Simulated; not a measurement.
## ZrTi₄Al: a changed input and its effect

System: ZrTi₄Al (F-43m, 6 atoms in the cell).
Method of the first run: DFT PBE, scalar-relativistic, plane waves, PAW, no spin polarisation.

The structure was made by swapping elements on the sites of another compound; it need not be a known phase. Text and figures count atoms from 1; the logs count them from 0 in places.

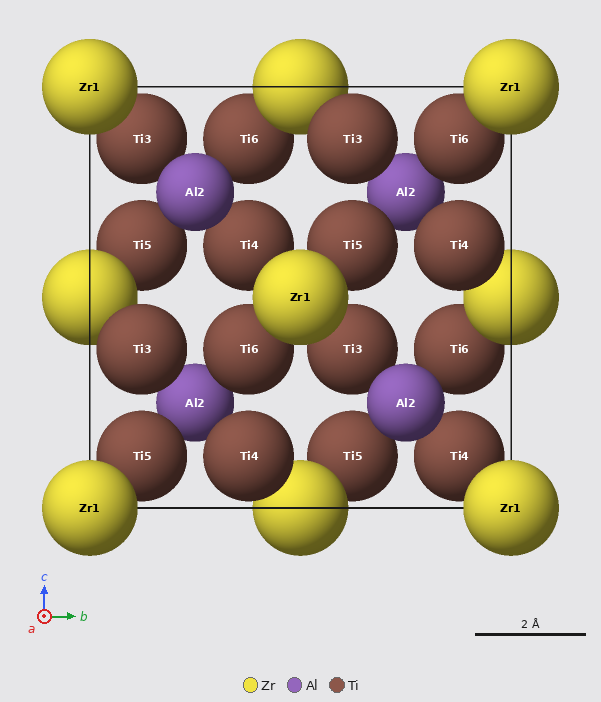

The structure as given in the input (spheres-only view of the cell 4 times as large as that of the calculation, set on its symmetry axes, along the a axis; atoms are numbered from 1 in the order of the input).

The input, the first run:
```yaml
crystal:
  lattice:
    - [0.0, 3.8521601928, 3.8521601928]
    - [3.8521601928, 0.0, 3.8521601928]
    - [3.8521601928, 3.8521601928, 0.0]
  atoms:
    - { symbol: Zr, position: [0.0, 0.0, 0.0] }
    - { symbol: Al, position: [0.75, 0.75, 0.75] }
    - { symbol: Ti, position: [0.376687, 0.376687, 0.376687] }
    - { symbol: Ti, position: [0.869939, 0.376687, 0.376687] }
    - { symbol: Ti, position: [0.376687, 0.376687, 0.869939] }
    - { symbol: Ti, position: [0.376687, 0.869939, 0.376687] }
basis:
  ecutwfc: 420
kpoints:
  mp_grid: { grid: [4, 4, 4] }
hamiltonian:
  xc: pbe
scf:
  occupations: { method: gaussian, width: 0.1 }
output:
  forces: true
  stress: true
  eigenvalues: true
```

Command:
```bash
dft run input.yaml --threads 1 --pin off --max-ram 2560MiB --backend cpu --events-out ev --progress --plain --runs-dir out
```

Hardware: 1 thread of an x86-64 CPU, shared host.

Output, shortened to warnings, some set-up lines, iterations and results (the first run):
```
Basis set: ecut = 420 eV, 2229 PW (Γ), exchange–correlation on 80×80×80 points (8 copies of the dense FFT grid, shifted against one another)
Symmetry: 24 space group operations
k-points: 8 of 64 (time reversal used)
Initial density: superposition of atomic densities (neutral atoms: chi_scale 0, normalization atom), corrected by the library's trained network
[...]
SCF iter   1: F=—  HF=-14719.331099 eV  |F-HF|=—  |Δ(HF+E_count)|=         —  Δρ=5.97e-3  dr2=5.32e-2  ethr=1.77e-3  ⟨swp⟩=6.1  Hψ=1275  notcnv=0
SCF iter   2: F=—  HF=-14719.327895 eV  |F-HF|=—  |Δ(HF+E_count)|=   3.20e-3  Δρ=3.13e-3  dr2=1.48e-2  ethr=8.44e-5  ⟨swp⟩=1.5  Hψ=376  notcnv=0
SCF iter   3: F=—  HF=-14719.326402 eV  |F-HF|=—  |Δ(HF+E_count)|=   1.49e-3  Δρ=7.80e-4  dr2=6.81e-4  ethr=2.34e-5  ⟨swp⟩=2.0  Hψ=370  notcnv=0
SCF iter   4: F=—  HF=-14719.326346 eV  |F-HF|=—  |Δ(HF+E_count)|=   5.67e-5  Δρ=2.65e-4  dr2=8.11e-5  ethr=1.08e-6  ⟨swp⟩=2.1  Hψ=391  notcnv=0
SCF iter   5: F=—  HF=-14719.326345 eV  |F-HF|=—  |Δ(HF+E_count)|=   4.77e-7  Δρ=6.85e-5  dr2=6.42e-6  ethr=1.29e-7  ⟨swp⟩=1.4  Hψ=304  notcnv=0
SCF iter   6: F=—  HF=-14719.326344 eV  |F-HF|=—  |Δ(HF+E_count)|=   9.38e-7  Δρ=1.25e-5  dr2=1.85e-7  ethr=1.02e-8  ⟨swp⟩=2.0  Hψ=425  notcnv=0
SCF iter   7: F=-14719.326344 eV  HF=-14719.326344 eV  |F-HF|=4.05e-9  |Δ(HF+E_count)|=   3.60e-8  Δρ=2.89e-6  dr2=7.32e-9  ethr=1.59e-10  ⟨swp⟩=6.9  Hψ=1062  notcnv=0
SCF 1 converged in 7 iterations: F = -14719.326344 eV  dr2 = 7.32e-9
SCF converged after 7 iterations
Free energy (F): -14719.326344 eV
Harris-Foulkes:  -14719.326344 eV  (|F-HF|=4.05e-9)
Internal energy: -14719.253276 eV  (E = F + TS)
E sigma→0 (E₀):  -14719.289810 eV
Entropy (-TS):   -0.073068 eV (-12.178 meV/atom)
Fermi energy:    11.778826 eV
--- Per-component energies (eV) ---
  E_band       = -788.272466
  E_kinetic    = 1446.436403
  E_local      = -4809.375047  (includes V_loc(G=0)·N_el)
  E_nonlocal   = 126.183838
  E_hartree    = 1962.848845
  E_xc         = -589.486077
  E_vxc        = -705.360449  (∫ρ·V_xc dr)
  E_paw        = -7614.159205  (= ΣΔE_a)
  E_vpaw       = -771.857311  (= ΣTr[D̂ρ^β])
  E_aug_tail   = 0.000503  (compensation charges beyond the density's cutoff)
  E_ewald      = -5241.702537
  E_smearing   = -0.073068  (= −TS)
  E_closure    = -0.000000  (closes the sum)
  Σ components = -14719.326344   (vs F -14719.326344, Δ=0.00e0)
--- Forces (eV/Å), atoms counted from 1 ---
  atom   1  Zr    -0.00000000     0.00000000     0.00000000
  atom   2  Al    -0.00000000    -0.00000000     0.00000000
  atom   3  Ti    -0.61261213    -0.61261213    -0.61261213
  atom   4  Ti    -0.61261213     0.61261213     0.61261213
  atom   5  Ti     0.61261213     0.61261213    -0.61261213
  atom   6  Ti     0.61261213    -0.61261213     0.61261213
  max |Σ_I F_I| component: 3.33e-16 eV/Å
--- Stress (GPa, compression-positive) ---
       -3.128069      -0.000000      -0.000000
        0.000000      -3.128069      -0.000000
       -0.000000      -0.000000      -3.128069
  P = ⅓ Tr σ = -3.1281 GPa (-31.281 kbar)
```

For the second run the input was changed thus:
```diff
-    - [0.0, 3.8521601928, 3.8521601928]
-    - [3.8521601928, 0.0, 3.8521601928]
-    - [3.8521601928, 3.8521601928, 0.0]
+    - [0.0, 3.7009972613, 3.7009972613]
+    - [3.7009972613, 0.0, 3.7009972613]
+    - [3.7009972613, 3.7009972613, 0.0]
```

Predict how the results change.

With the same functional and potentials, the second run lies 30.5 meV per atom higher. The pressure goes from −3.13 to 8.76 GPa. The largest force goes from 1.061 to 1.154 eV/Å. The volume per atom goes from 19.05 to 16.90 Å³. The number of SCF iterations is the same. The plane waves at Γ go from 2229 to 1989.

Output, shortened to warnings, some set-up lines, iterations and results (the second run):
```
Basis set: ecut = 420 eV, 1989 PW (Γ), exchange–correlation on 72×72×72 points (8 copies of the dense FFT grid, shifted against one another)
Symmetry: 24 space group operations
k-points: 8 of 64 (time reversal used)
Initial density: superposition of atomic densities (neutral atoms: chi_scale 0, normalization atom), corrected by the library's trained network
[...]
SCF iter   1: F=—  HF=-14719.156527 eV  |F-HF|=—  |Δ(HF+E_count)|=         —  Δρ=7.36e-3  dr2=8.28e-2  ethr=1.77e-3  ⟨swp⟩=5.5  Hψ=1245  notcnv=0
SCF iter   2: F=—  HF=-14719.145722 eV  |F-HF|=—  |Δ(HF+E_count)|=   1.08e-2  Δρ=3.63e-3  dr2=1.89e-2  ethr=1.31e-4  ⟨swp⟩=1.0  Hψ=368  notcnv=0
SCF iter   3: F=—  HF=-14719.143192 eV  |F-HF|=—  |Δ(HF+E_count)|=   2.53e-3  Δρ=8.19e-4  dr2=5.69e-4  ethr=3.00e-5  ⟨swp⟩=2.0  Hψ=381  notcnv=0  defer=1
SCF iter   4: F=—  HF=-14719.143179 eV  |F-HF|=—  |Δ(HF+E_count)|=   1.35e-5  Δρ=2.42e-4  dr2=5.77e-5  ethr=9.04e-7  ⟨swp⟩=2.0  Hψ=374  notcnv=0  defer=1
SCF iter   5: F=—  HF=-14719.143222 eV  |F-HF|=—  |Δ(HF+E_count)|=   4.35e-5  Δρ=5.92e-5  dr2=3.32e-6  ethr=9.16e-8  ⟨swp⟩=2.6  Hψ=473  notcnv=0  defer=1
SCF iter   6: F=—  HF=-14719.143222 eV  |F-HF|=—  |Δ(HF+E_count)|=   1.89e-7  Δρ=1.07e-5  dr2=1.36e-7  ethr=5.27e-9  ⟨swp⟩=1.5  Hψ=333  notcnv=0  defer=1
SCF iter   7: F=-14719.143222 eV  HF=-14719.143222 eV  |F-HF|=5.27e-9  |Δ(HF+E_count)|=   2.56e-8  Δρ=3.09e-6  dr2=8.98e-9  ethr=1.59e-10  ⟨swp⟩=7.0  Hψ=1061  notcnv=0
SCF 1 converged in 7 iterations: F = -14719.143222 eV  dr2 = 8.98e-9
SCF converged after 7 iterations
Free energy (F): -14719.143222 eV
Harris-Foulkes:  -14719.143222 eV  (|F-HF|=5.27e-9)
Internal energy: -14719.081496 eV  (E = F + TS)
E sigma→0 (E₀):  -14719.112359 eV
Entropy (-TS):   -0.061726 eV (-10.288 meV/atom)
Fermi energy:    13.577526 eV
--- Per-component energies (eV) ---
  E_band       = -667.833541
  E_kinetic    = 1465.326478
  E_local      = -4517.841545  (includes V_loc(G=0)·N_el)
  E_nonlocal   = 129.205450
  E_hartree    = 1873.051147
  E_xc         = -595.608328
  E_vxc        = -713.653978  (∫ρ·V_xc dr)
  E_paw        = -7617.421402  (= ΣΔE_a)
  E_vpaw       = -776.970131  (= ΣTr[D̂ρ^β])
  E_aug_tail   = 0.000488  (compensation charges beyond the density's cutoff)
  E_ewald      = -5455.793785
  E_smearing   = -0.061726  (= −TS)
  E_closure    = -0.000000  (closes the sum)
  Σ components = -14719.143222   (vs F -14719.143222, Δ=0.00e0)
--- Forces (eV/Å), atoms counted from 1 ---
  atom   1  Zr    -0.00000000     0.00000000     0.00000000
  atom   2  Al    -0.00000000    -0.00000000    -0.00000000
  atom   3  Ti    -0.66646098    -0.66646098    -0.66646098
  atom   4  Ti    -0.66646098     0.66646098     0.66646098
  atom   5  Ti     0.66646098     0.66646098    -0.66646098
  atom   6  Ti     0.66646098    -0.66646098     0.66646098
  max |Σ_I F_I| component: 4.44e-16 eV/Å
--- Stress (GPa, compression-positive) ---
        8.759173       0.000000      -0.000000
        0.000000       8.759173      -0.000000
       -0.000000      -0.000000       8.759173
  P = ⅓ Tr σ = 8.7592 GPa (87.592 kbar)
```

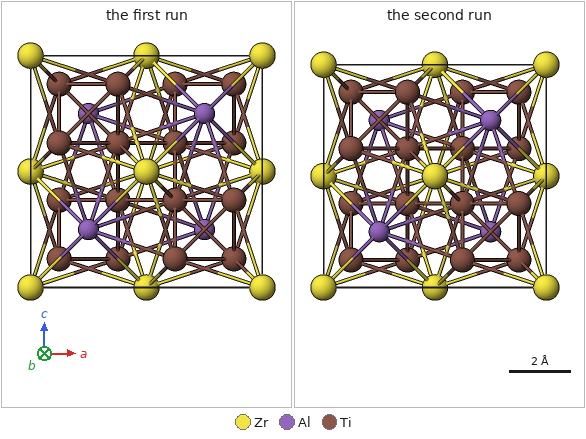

The two input geometries at one scale (ball-and-stick view of the cell 4 times as large as that of the calculation, set on its symmetry axes, along the b axis). The atoms keep their places relative to the cell (all moves are under 0.005 Å). The drawn cell changes as follows: a = b = c 7.704 → 7.402 Å (−3.9 %); the volume changes by −11.3 %. Among the contacts that change: Al–Zr 3.336 → 3.205 Å, Ti–Zr 3.198 → 3.073 Å, Al–Ti 3.190 → 3.065 Å, Ti–Ti 2.761 → 2.652 Å.

The two runs side by side:

| quantity | the first run | the second run |
| --- | --- | --- |
| outcome | converged | converged |
| free energy per atom (eV) | −2453.2211 | −2453.1905 |
| energy per atom, smearing taken to zero (eV) | −2453.2150 | −2453.1854 |
| gap on the mesh (eV) | 0.00 | 0.00 |
| pressure (GPa) | −3.13 | 8.76 |
| volume per atom (Å³) | 19.05 | 16.90 |
| largest force (eV/Å) | 1.061 | 1.154 |
| SCF iterations | 7 | 7 |
| irreducible k-points | 8 | 8 |
| plane waves at Γ | 2229 | 1989 |
| wall time (shared host) | 9 s | 8.6 s |

For the second run: The cell is under a pressure of 8.8 GPa at this level, so it is not at its equilibrium volume.
